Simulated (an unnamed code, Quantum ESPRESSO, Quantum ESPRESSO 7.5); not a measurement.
**Mg(0001), 4 layers against a metal electrode**

Aim: potential against charge for Mg(0001), 4 layers facing a metal electrode, and the capacitance that follows.

Main program and level: Quantum ESPRESSO 7.5; plane-wave DFT, PBE, GBRV ultrasoft pseudopotentials (geometry by the unnamed code with PAW datasets; geometry under PBE).

Experimental background.

For Mg (polycrystalline sample, no single face), “Anisotropic work function of elemental crystals” (2019, arxiv:1902.07811) quotes earlier work: work function, loosely compared (polycrystalline sample, no single face) 3.66 eV.

## (1) The structure

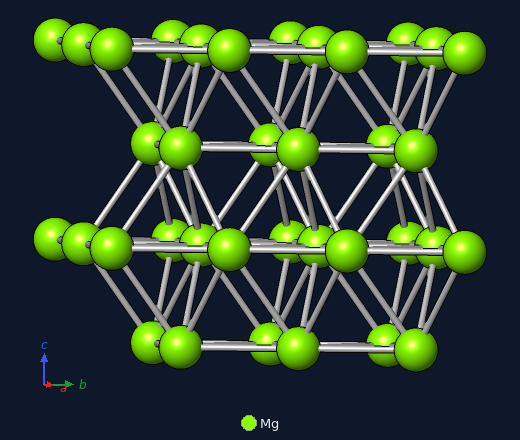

The cell as given, from the side, with the c axis up (magnesium green). 2×3×1 cells are drawn. Some periodic images of atoms are drawn too.

The cell holds 4 atoms: 4 Mg. Its edges and angles: a = 3.210 Å, b = 3.210 Å, c = 22.820 Å, α = 90.0°, β = 90.0°, γ = 60.0°. It derives from Mg. Vacuum lies along c.

Structure file:

```cif
data_structure
_symmetry_space_group_name_H-M 'P 1'
_symmetry_Int_Tables_number 1
_cell_length_a 3.2100
_cell_length_b 3.2100
_cell_length_c 22.8196
_cell_angle_alpha 90.000
_cell_angle_beta 90.000
_cell_angle_gamma 60.000
_cell_volume 203.63
loop_
_atom_site_label
_atom_site_type_symbol
_atom_site_fract_x
_atom_site_fract_y
_atom_site_fract_z
_atom_site_occupancy
Mg1 Mg 0.66667 0.66667 0.32867 1
Mg2 Mg 0.00000 0.00000 0.44289 1
Mg3 Mg 0.66667 0.66667 0.55711 1
Mg4 Mg 0.00000 0.00000 0.67133 1
```

## (2) Relaxation with the unnamed code

The geometry comes first, from a plane-wave PAW code, so that the later runs on this slab share one structure.

Contents of input.yaml:

```yaml
crystal:
  lattice:
    - [3.21, 0.0, 0.0]
    - [1.605, 2.7799415461, 0.0]
    - [0.0, 0.0, 22.81956]
  atoms:
    - { symbol: Mg, position: [0.6666666667, 0.6666666667, 0.3286654081] }
    - { symbol: Mg, position: [0.0, 0.0, 0.4428884694] }
    - { symbol: Mg, position: [0.6666666667, 0.6666666667, 0.5571115306] }
    - { symbol: Mg, position: [0.0, 0.0, 0.6713345919] }
kpoints:
  mp_grid: { grid: [12, 12, 1] }
hamiltonian:
  xc: pbe
scf:
  occupations: { method: fermi_dirac, width: 0.1 }
  convergence: { dr2_threshold: 1.0e-08 }
efield:
  axis: 3
  dipole_correction: true
  ramp_position: 0.97
  ramp_width: 0.04
relax:
  f_tol: 0.01
  constraints: [{ sites: [0, 1] }]
output:
  write_potential: true
  write_density: true
  volumetric_format: npy
```

Command:

```
$ dft run input.yaml --threads 4 --pin off --max-ram 8192MiB --backend cpu --events-out ev --progress --plain --runs-dir out
```

Numbers of over 12 decimals in the logs are rounded to 6 here.

The program printed:

```text
Engine: dft, aarch64-unknown-linux-gnu
Pseudopotentials: kind: paw
Pseudopotential: Mg, paw, valence charge 10, recommended cutoff 420 eV (normal), Mg.paw
Functional definition: PBE
  parameter kappa = 0.804
  parameter beta = 0.066725
  exchange = pbe_x(kappa = kappa, mu = beta*pi^2/3)
  correlation = pbe_c(beta = beta)
Crystal: 4 atoms, lattice volume = 203.633 Å³
Basis set: ecut = 420 eV, 4085 PW (Γ), exchange–correlation on 48×48×320 points (8 copies of the dense FFT grid, shifted against one another)
Bands: 24, of which v1, the nominal top of the filled ones, is band 20 counted from 1 (19 counted from 0)
Symmetry: 6 space group operations
k-points: 19 of 144 (time reversal used)
Non-local potential: Mg, projectors of the file, l = 0: 3, l = 1: 2, l = 2: 1
PAW form: soft (Blöchl's): semilocal exchange-correlation on the pseudo side does not see the compensation charge
PAW one-centre angular grid: Mg, 110 points (default); XC on 64 Gauss nodes
Initial density: superposition of atomic densities (neutral atoms: chi_scale 0, normalization atom), corrected by the library's trained network
Initial wavefunctions: pseudopotential atomic-orbital guess
Functional: x = pbe(κ = 0.804, μ = 0.219515), c = pbe(β = 0.066725)
SCF iter   1: F=—  HF=-7694.613987 eV  |F-HF|=—  |Δ(HF+E_count)|=         —  Δρ=8.01e-4  dr2=6.54e-3  ethr=1.77e-3  p=-0.001 e·Å  D=-9.54e-4 V/Å  ΔV_dip=0.02 eV  dr2_dipole=2.04e-4  V_vac-E_F(+/−)=3.81/3.79 eV  ⟨swp⟩=7.4  Hψ=2275  notcnv=0
efield: sawtooth ramp at fractional position 0.9700 (set: `efield.ramp_position`, or a place that a band, a saddle search or an elastic batch's reference lends), width 0.0400; the density the first Hamiltonian is built on has a dipole p = -0.001 e·Å; the dipole correction subtracts the counter field D = -9.54e-4 V/Å, which shifts the + side's vacuum level by +0.02 eV against the − side's; the planar-averaged density in the ramp window peaks in size at 5.1e-5 e/Å³
preconditioner: auto → LDOS  [metal: Δε(μ)=0.163 eV  Ē_g=4.553 eV  σ=0.100 eV  W_gap=0.39  n_scr=14 (ndim 8)  ℏωp=7.4 eV  f_vac=0.480  D(μ)=2.23/eV (n_scr^D=10)  β→1.0]
SCF iter   2: F=—  HF=-7694.613884 eV  |F-HF|=—  |Δ(HF+E_count)|=   1.03e-4  Δρ=2.78e-4  dr2=3.02e-4  ethr=1.63e-5  p=-0.000 e·Å  D=-6.64e-5 V/Å  ΔV_dip=0.00 eV  dr2_dipole=1.82e-6  V_vac-E_F(+/−)=3.81/3.81 eV  ⟨swp⟩=2.0  Hψ=701  notcnv=0
SCF iter   3: F=—  HF=-7694.613932 eV  |F-HF|=—  |Δ(HF+E_count)|=   4.76e-5  Δρ=8.95e-5  dr2=3.14e-5  ethr=7.54e-7  p=-0.000 e·Å  D=-1.69e-5 V/Å  ΔV_dip=0.00 eV  dr2_dipole=1.14e-7  V_vac-E_F(+/−)=3.80/3.80 eV  ⟨swp⟩=2.6  Hψ=705  notcnv=0
SCF iter   4: F=—  HF=-7694.613950 eV  |F-HF|=—  |Δ(HF+E_count)|=   1.79e-5  Δρ=2.71e-5  dr2=4.07e-6  ethr=7.85e-8  p=-0.000 e·Å  D=-2.05e-5 V/Å  ΔV_dip=0.00 eV  dr2_dipole=8.65e-8  V_vac-E_F(+/−)=3.79/3.79 eV  ⟨swp⟩=2.9  Hψ=875  notcnv=0
SCF iter   5: F=—  HF=-7694.613933 eV  |F-HF|=—  |Δ(HF+E_count)|=   1.66e-5  Δρ=7.05e-6  dr2=4.58e-7  ethr=1.02e-8  p=-0.000 e·Å  D=-3.95e-6 V/Å  ΔV_dip=0.00 eV  dr2_dipole=7.42e-9  V_vac-E_F(+/−)=3.79/3.79 eV  ⟨swp⟩=1.7  Hψ=492  notcnv=0
SCF iter   6: F=—  HF=-7694.613933 eV  |F-HF|=—  |Δ(HF+E_count)|=   3.64e-7  Δρ=2.57e-6  dr2=4.70e-8  ethr=1.14e-9  p=0.000 e·Å  D=2.17e-6 V/Å  ΔV_dip=-0.00 eV  dr2_dipole=1.54e-10  V_vac-E_F(+/−)=3.79/3.79 eV  ⟨swp⟩=2.7  Hψ=770  notcnv=0
SCF iter   7: F=-7694.613933 eV  HF=-7694.613933 eV  |F-HF|=9.80e-10  |Δ(HF+E_count)|=   2.71e-9  Δρ=2.71e-7  dr2=5.77e-10  ethr=2.50e-11  p=0.000 e·Å  D=3.41e-6 V/Å  ΔV_dip=-0.00 eV  dr2_dipole=2.16e-12  V_vac-E_F(+/−)=3.79/3.79 eV  ⟨swp⟩=8.5  Hψ=2663  notcnv=0
SCF 1 converged in 7 iterations: F = -7694.613933 eV  dr2 = 5.77e-10
  greatest PAW one-centre occupation: 1.000 electrons in one spin orbital (limit 2), on the Mg atom at site 1 (counted from 0), in its partial waves of l = 0
relax step   1: F+E_penalty+E_count = -7694.61393327 eV  Δ(F+E_penalty+E_count) = +0.000e0 eV  max|allowed force component| = 4.415e-2 eV/Å  Δτ_max = 0.0000 Å  (7 SCF iters, accepted)
Initial density: handed on by an earlier stage of this run
Initial wavefunctions: those handed on with the density
iter 1 solved again at ethr=7.17e-6 eV; its pass at ethr=3.10e-3 eV (dr2=2.87e-3 eV) is discarded
SCF iter   1: F=—  HF=-7694.614729 eV  |F-HF|=—  |Δ(HF+E_count)|=         —  Δρ=2.33e-4  dr2=9.78e-4  ethr=7.17e-6  p=0.000 e·Å  D=3.63e-6 V/Å  ΔV_dip=-0.00 eV  dr2_dipole=5.85e-5  V_vac-E_F(+/−)=3.79/3.79 eV  ⟨swp⟩=2.3  Hψ=1580  notcnv=0
efield: sawtooth ramp at fractional position 0.9700 (set: `efield.ramp_position`, or a place that a band, a saddle search or an elastic batch's reference lends), width 0.0400; the density the first Hamiltonian is built on has a dipole p = 0.000 e·Å; the dipole correction subtracts the counter field D = 3.63e-6 V/Å, which shifts the + side's vacuum level by -0.00 eV against the − side's; the planar-averaged density in the ramp window peaks in size at 2.2e-6 e/Å³
preconditioner: auto → LDOS  [metal: Δε(μ)=0.173 eV  Ē_g=4.540 eV  σ=0.100 eV  W_gap=0.41  n_scr=14 (ndim 8)  ℏωp=7.4 eV  f_vac=0.475  D(μ)=2.24/eV (n_scr^D=10)  β→1.0]
SCF iter   2: F=—  HF=-7694.614670 eV  |F-HF|=—  |Δ(HF+E_count)|=   5.90e-5  Δρ=7.86e-5  dr2=3.69e-5  ethr=2.45e-6  p=-0.000 e·Å  D=-7.55e-5 V/Å  ΔV_dip=0.00 eV  dr2_dipole=1.60e-6  V_vac-E_F(+/−)=3.79/3.79 eV  ⟨swp⟩=2.0  Hψ=501  notcnv=0
SCF iter   3: F=—  HF=-7694.614695 eV  |F-HF|=—  |Δ(HF+E_count)|=   2.52e-5  Δρ=2.22e-5  dr2=4.06e-6  ethr=9.22e-8  p=0.000 e·Å  D=1.14e-4 V/Å  ΔV_dip=-0.00 eV  dr2_dipole=1.17e-9  V_vac-E_F(+/−)=3.79/3.79 eV  ⟨swp⟩=2.0  Hψ=778  notcnv=0
SCF iter   4: F=—  HF=-7694.614669 eV  |F-HF|=—  |Δ(HF+E_count)|=   2.59e-5  Δρ=6.12e-6  dr2=4.16e-7  ethr=1.02e-8  p=0.000 e·Å  D=1.30e-4 V/Å  ΔV_dip=-0.00 eV  dr2_dipole=1.99e-8  V_vac-E_F(+/−)=3.79/3.79 eV  ⟨swp⟩=2.0  Hψ=518  notcnv=0
SCF iter   5: F=-7694.614669 eV  HF=-7694.614669 eV  |F-HF|=2.87e-9  |Δ(HF+E_count)|=   1.62e-8  Δρ=1.53e-6  dr2=8.52e-9  ethr=2.50e-11  p=0.000 e·Å  D=1.52e-4 V/Å  ΔV_dip=-0.00 eV  dr2_dipole=1.22e-9  V_vac-E_F(+/−)=3.79/3.79 eV  ⟨swp⟩=7.9  Hψ=2955  notcnv=0
SCF 2 converged in 5 iterations: F = -7694.614669 eV  dr2 = 8.52e-9
relax step   2: F+E_penalty+E_count = -7694.61466923 eV  Δ(F+E_penalty+E_count) = -7.360e-4 eV  max|allowed force component| = 1.544e-2 eV/Å  Δτ_max = 0.0287 Å  (5 SCF iters, accepted)
SCF iter   1: F=—  HF=-7694.614792 eV  |F-HF|=—  |Δ(HF+E_count)|=         —  Δρ=1.38e-4  dr2=5.34e-4  ethr=8.09e-6  p=0.000 e·Å  D=1.52e-4 V/Å  ΔV_dip=-0.00 eV  dr2_dipole=1.53e-4  V_vac-E_F(+/−)=3.79/3.79 eV  ⟨swp⟩=3.7  Hψ=1031  notcnv=0
efield: sawtooth ramp at fractional position 0.9700 (set: `efield.ramp_position`, or a place that a band, a saddle search or an elastic batch's reference lends), width 0.0400; the density the first Hamiltonian is built on has a dipole p = 0.000 e·Å; the dipole correction subtracts the counter field D = 1.52e-4 V/Å, which shifts the + side's vacuum level by -0.00 eV against the − side's; the planar-averaged density in the ramp window peaks in size at 2.3e-6 e/Å³
preconditioner: auto → LDOS  [metal: Δε(μ)=0.181 eV  Ē_g=4.537 eV  σ=0.100 eV  W_gap=0.42  n_scr=14 (ndim 8)  ℏωp=7.4 eV  f_vac=0.474  D(μ)=2.23/eV (n_scr^D=10)  β→1.0]
SCF iter   2: F=—  HF=-7694.614786 eV  |F-HF|=—  |Δ(HF+E_count)|=   5.91e-6  Δρ=5.44e-5  dr2=1.45e-4  ethr=1.34e-6  p=0.000 e·Å  D=3.74e-4 V/Å  ΔV_dip=-0.01 eV  dr2_dipole=7.80e-5  V_vac-E_F(+/−)=3.79/3.79 eV  ⟨swp⟩=1.2  Hψ=613  notcnv=0
SCF iter   3: F=—  HF=-7694.614785 eV  |F-HF|=—  |Δ(HF+E_count)|=   1.24e-6  Δρ=1.82e-5  dr2=1.27e-5  ethr=3.63e-7  p=0.000 e·Å  D=2.94e-4 V/Å  ΔV_dip=-0.01 eV  dr2_dipole=7.60e-6  V_vac-E_F(+/−)=3.79/3.79 eV  ⟨swp⟩=1.1  Hψ=461  notcnv=0
SCF iter   4: F=—  HF=-7694.614800 eV  |F-HF|=—  |Δ(HF+E_count)|=   1.46e-5  Δρ=3.96e-6  dr2=4.69e-7  ethr=3.18e-8  p=0.000 e·Å  D=2.23e-4 V/Å  ΔV_dip=-0.01 eV  dr2_dipole=3.63e-7  V_vac-E_F(+/−)=3.79/3.79 eV  ⟨swp⟩=1.9  Hψ=514  notcnv=0
SCF iter   5: F=—  HF=-7694.614778 eV  |F-HF|=—  |Δ(HF+E_count)|=   2.16e-5  Δρ=9.80e-7  dr2=9.41e-8  ethr=1.17e-9  p=0.000 e·Å  D=2.42e-4 V/Å  ΔV_dip=-0.01 eV  dr2_dipole=6.89e-8  V_vac-E_F(+/−)=3.79/3.79 eV  ⟨swp⟩=1.9  Hψ=495  notcnv=0
SCF iter   6: F=-7694.614778 eV  HF=-7694.614778 eV  |F-HF|=2.52e-9  |Δ(HF+E_count)|=   2.62e-9  Δρ=2.74e-7  dr2=1.78e-9  ethr=2.50e-11  p=0.000 e·Å  D=2.52e-4 V/Å  ΔV_dip=-0.01 eV  dr2_dipole=1.30e-9  V_vac-E_F(+/−)=3.79/3.79 eV  ⟨swp⟩=6.9  Hψ=2644  notcnv=0
SCF 3 converged in 6 iterations: F = -7694.614778 eV  dr2 = 1.78e-9
relax step   3: F+E_penalty+E_count = -7694.61477797 eV  Δ(F+E_penalty+E_count) = -1.087e-4 eV  max|allowed force component| = 7.080e-4 eV/Å  Δτ_max = 0.0164 Å  (6 SCF iters, accepted)
NSCF: frozen V_eff on 19 k-points
the band table was solved once a step of the walk had ended and its energy, with any forces and stress, was formed, with the checks that follow a solve (2370 applications of the Hamiltonian). They found nothing against the state; the energy, forces and stress were not computed again (output.eigenvalues in the input reference)
WARN: The output density's exchange-correlation potential varies sharply where the density is thin. Do not read a vacuum level from v_tot or v_xc, or from such a field of the output density. On a cell that repeats whose density bears no net charge and no dipole along the vacuum's axis use v_es (v_loc + v_h of the components); under efield.dipole_correction with no amplitude use v_es + v_field, which holds any externa [...]
SCF converged after 6 iterations
Free energy (F): -7694.614778 eV
Harris-Foulkes:  -7694.614778 eV  (|F-HF|=2.52e-9)
Internal energy: -7694.543694 eV  (E = F + TS)
E sigma→0 (E₀):  -7694.579236 eV
Entropy (-TS):   -0.071084 eV (-17.771 meV/atom)
Fermi energy:    0.533144 eV
Dipole field:    D = 0.000300 V/Å  (p = 0.000337 e·Å, saw-weighted, corrected)
Work function:   Φ+ = 3.7849 eV   Φ− = 3.7917 eV
Levels:          The Fermi level and band energies are counted from a zero that moves with the ramp; work functions are not
--- Per-component energies (eV) ---
  E_band       = -1635.016641
  E_kinetic    = 297.460317
  E_local      = -25305.773315  (includes V_loc(G=0)·N_el)
  E_nonlocal   = 383.077806
  E_hartree    = 11624.573923
  E_xc         = -112.068557
  E_vxc        = -144.492327  (∫ρ·V_xc dr)
  E_paw        = -1170.712358  (= ΣΔE_a)
  E_vpaw       = -114.431925  (= ΣTr[D̂ρ^β])
  E_aug_tail   = -0.000015  (compensation charges beyond the density's cutoff)
  E_efield     = 0.000000  (sawtooth field / dipole correction)
  E_vefield    = -0.002896  (∫n·V_field dr)
  E_ewald      = 6588.898505
  E_smearing   = -0.071084  (= −TS)
  E_closure    = -0.000000  (closes the sum)
  Σ components = -7694.614778   (vs F -7694.614778, Δ=0.00e0)
--- Forces (eV/Å), atoms counted from 1 ---
  atom   1  Mg    -0.00000000    -0.00000000    -0.04318351
  atom   2  Mg    -0.00000000     0.00000000     0.04332966
  atom   3  Mg     0.00000000    -0.00000000    -0.00070798
  atom   4  Mg     0.00000000     0.00000000     0.00055841
  max |Σ_I F_I| component: 3.42e-6 eV/Å
--- Band table (eV; the first three rows and the last of 19) ---
  k-point 0: bands = [... 16 lower, -6.0018, -5.2268, -3.9547, -2.2118, -0.4522, 1.7243, 3.3086, 4.3230]
  k-point 1: bands = [... 16 lower, -5.8661, -5.0920, -3.8210, -2.0789, -0.3260, 1.8517, 3.4385, 4.4538]
  k-point 2: bands = [... 16 lower, -5.4604, -4.6889, -3.4215, -1.6819, 0.0527, 2.2294, 3.8237, 4.8422]
  k-point 18: bands = [... 16 lower, 0.2457, 0.2515, 0.2619, 0.9161, 0.9327, 0.9392, 2.0907, 2.6931]
--- Relaxed structure (3 steps of the walk, 3 accepted, 0 SCFs on fresh bases) ---
  F+E_penalty+E_count = -7694.61477797 eV   max|allowed force component| = 7.080e-4 eV/Å
  atoms:
    - { symbol: Mg, position: [0.666667, 0.666667, 0.3286654081] }
    - { symbol: Mg, position: [0.0, 0.0, 0.4428884694] }
    - { symbol: Mg, position: [0.666667, 0.666667, 0.557493] }
    - { symbol: Mg, position: [1.7994885966831636e-18, 0, 0.673309] }
```

It took 4 s on 4 threads of Arm Neoverse V2, shared host; peak memory 0.45 GiB.

Relaxation path:

```csv
step,energy less that of the first step (eV),largest force component (eV/Å)
1,0.0000,0.0442
2,-0.0007,0.0154
3,-0.0008,0.0007
```

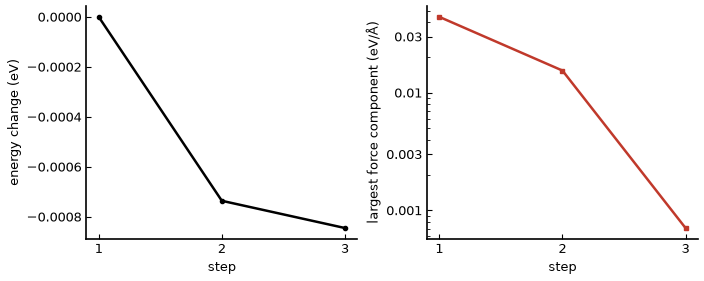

Energy and largest force along the relaxation.

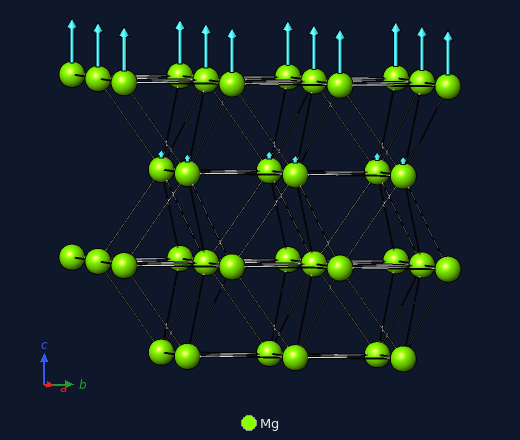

Displacements in the relaxation, exaggerated; the longest in the cell stands for 0.05 Å. 2×3×1 cells are drawn. Some periodic images of atoms are drawn too.

The atoms that moved most (Å):

```
atom     dx     dy     dz  length
 Mg4  0.000  0.000  0.045   0.045
 Mg3  0.000  0.000  0.009   0.009
```

 Held were the atoms numbered 1 and 2; the forces quoted are those on the free ones.

Numbers from this step:

- free energy: -7694.6148 eV
- energy at zero smearing: -7694.5792 eV
- smearing term TS: 0.07108 eV
- Fermi energy: 0.5331 eV
- symmetry operations: 6
- work function of the upper face: 3.785 eV
- work function of the lower face: 3.792 eV
- dipole along the normal: 3.37e-4 e·Å

[end of part 1 of 5]

[Logs are printed without paths, hosts, clocks, repeated set-up lines and the standing remarks that a program may print on its own settings, such as how far it seeks lower states.]

[Hosts, paths, dates, database ids (printed as entryN), source tags and the programs' standing remarks are cut or masked in the printed files.]

[Maps of the electrostatic potential energy from the unnamed code leave out the sawtooth potential of an applied field or a dipole correction, so their vacuum need not be flat; planar profiles and work functions include it.]
